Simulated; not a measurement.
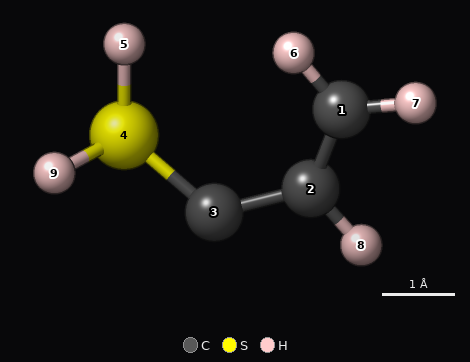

*The structure (ball-and-stick view, seen at a tilt; atoms are numbered from 1 in the order of the input).*

Bond lengths as drawn: C–C 1.36 to 1.40 Å, C–H 1.09 Å, C–S 1.68 Å and H–S 1.35 to 1.38 Å.

**Single-point calculation of C3H5S (charge +1)**

- system: C3H5S, charge +1
- method: RKS PBE0-D4/def2-TZVPP

The geometry comes from this level: PBE0-D4/def2-TZVP.

**Input**
```yaml
crystal:
  periodic: [false, false, false]
  atoms:
    - {symbol: C, position_ang: [-0.311724, 0.629532, -0.494518]}
    - {symbol: C, position_ang: [0.566866, -0.403648, -0.420445]}
    - {symbol: C, position_ang: [0.802883, -1.124408, 0.754865]}
    - {symbol: S, position_ang: [-0.352299, -1.544293, 1.898813]}
    - {symbol: H, position_ang: [-1.443203, -0.744159, 2.182181]}
    - {symbol: H, position_ang: [-1.021803, 0.848428, 0.296782]}
    - {symbol: H, position_ang: [-0.275190, 1.333523, -1.320348]}
    - {symbol: H, position_ang: [1.299592, -0.539771, -1.212446]}
    - {symbol: H, position_ang: [0.319082, -1.381152, 3.055156]}
basis:
  gaussian: {orbitals: def2-TZVPP}
total_charge: 1
hamiltonian: {xc: pbe0, dispersion: d4}
output: {orbitals: {seedname: orbitals}}
```

Launched with:
```bash
dft run in.yaml --threads 2 --pin off --events-out ev --progress --plain --max-ram 4352MiB
```

**Log**
```
Functional definition: PBE0
  name "PBE0"
  cite "Adamo & Barone, J. Chem. Phys. 110, 6158 (1999) doi:10.1063/1.478522"
  cite "Perdew, Burke & Ernzerhof, Phys. Rev. Lett. 77, 3865 (1996) doi:10.1103/PhysRevLett.77.3865"
  parent pbe
  parameter a = 0.25
  parameter kappa = 0.804
  parameter beta = 0.06672455060314922
  exchange = (1 - a)*pbe_x(kappa = kappa, mu = beta*pi^2/3) + a*exact_x
  correlation = pbe_c(beta = beta)
1150 factors; their error is unknown
mean field evaluation 1: about -13993.4611 eV, gradient 7.7e1 eV
mean field evaluation 2: about -13894.9504 eV, gradient 1.8e2 eV
mean field evaluation 4: about -14009.0882 eV, gradient 1.4e1 eV
mean field evaluation 8: about -14009.5886 eV, gradient 1.2e-1 eV
mean field evaluation 16: about -14009.5929 eV, gradient 3.8e-4 eV
mean field -14009.59285957 eV, -514.8430415462 hartree, gradient 4.9e-5 eV, S^2 0.000000; 0 other end points of the search recorded, 0 dependent functions left out
reference -14009.59288806 eV, -514.8430425929 hartree; 19, 19 occupied and 186, 186 virtual orbitals, 1150 factors
Total energy: -14009.72145124 eV, -514.8477672027 hartree
```

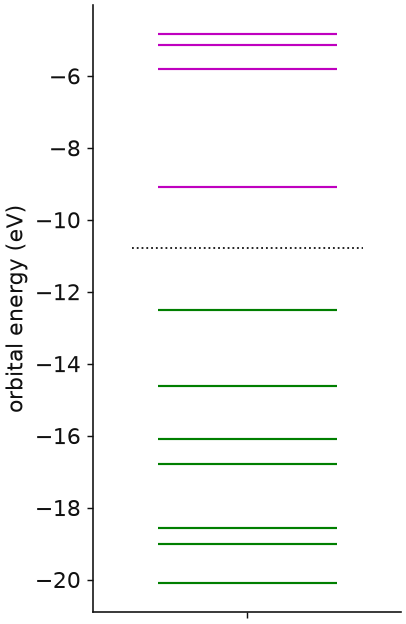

*Orbital energies near the frontier; the dotted line parts filled from empty levels, and levels within 0.02 eV of each other stand side by side.*

Highest filled −12.50 eV, lowest empty −9.08 eV, 3.42 eV apart.

**Key numbers**

```csv
quantity,value
outcome,converged
total energy,−14009.7215 eV
mean-field energy,−14009.5929 eV
dispersion energy,−0.1286 eV
SCF solution under orbital rotations,stable
HOMO,−12.50 eV
LUMO,−9.08 eV
hardware,"2 threads of Arm Neoverse V2, 23 GiB of memory available, shared host"
wall time,2.9 s (CPU time 5.6 s)
peak memory,0.38 GiB
```
